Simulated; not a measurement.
# Zn vacancy in ZnS: how the atoms around it move

A Zn vacancy in ZnS, a crystal with space group F4̄3m: charge state +1, in a supercell of 23 atoms whose total spin moment was set to 1 μB. The atoms were relaxed with r²SCAN.

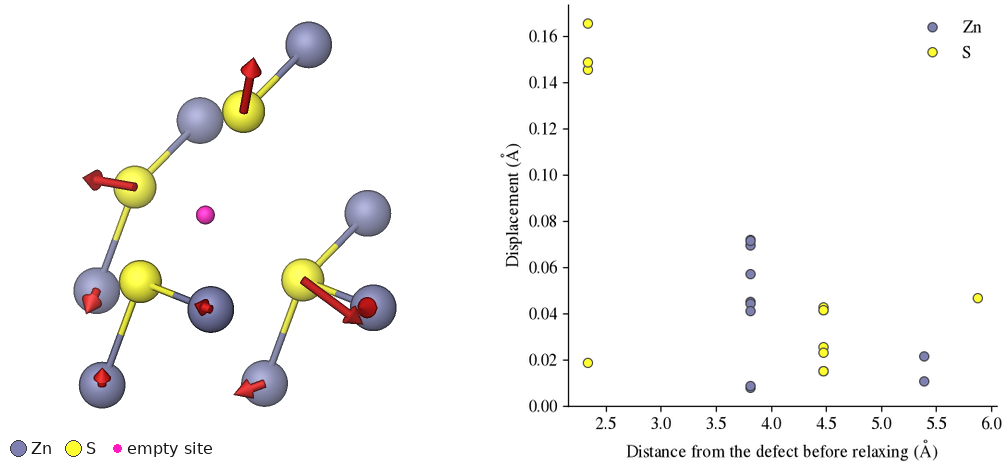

Left: the surroundings of the defect before relaxing, with arrows 9 times as long as the displacements. Right: how far each atom moves.

The nearest neighbours of the empty site are four S. Their distance from it grows from 2.33 to 2.44 Å on average. They don't all do so alike: afterwards they lie between 2.32 and 2.50 Å away. The largest displacement is 0.17 Å; beyond 3.8 Å, half the shortest distance between a defect and its periodic image, no atom moves by more than 0.06 Å.

The run (relaxation of atoms, r2SCAN, spin-polarised, Zn11S12, 23 atoms, charge +1, k-mesh 2×2×2, cutoff 500 eV) took 5 min on 4 threads of Arm Neoverse V2, shared host.
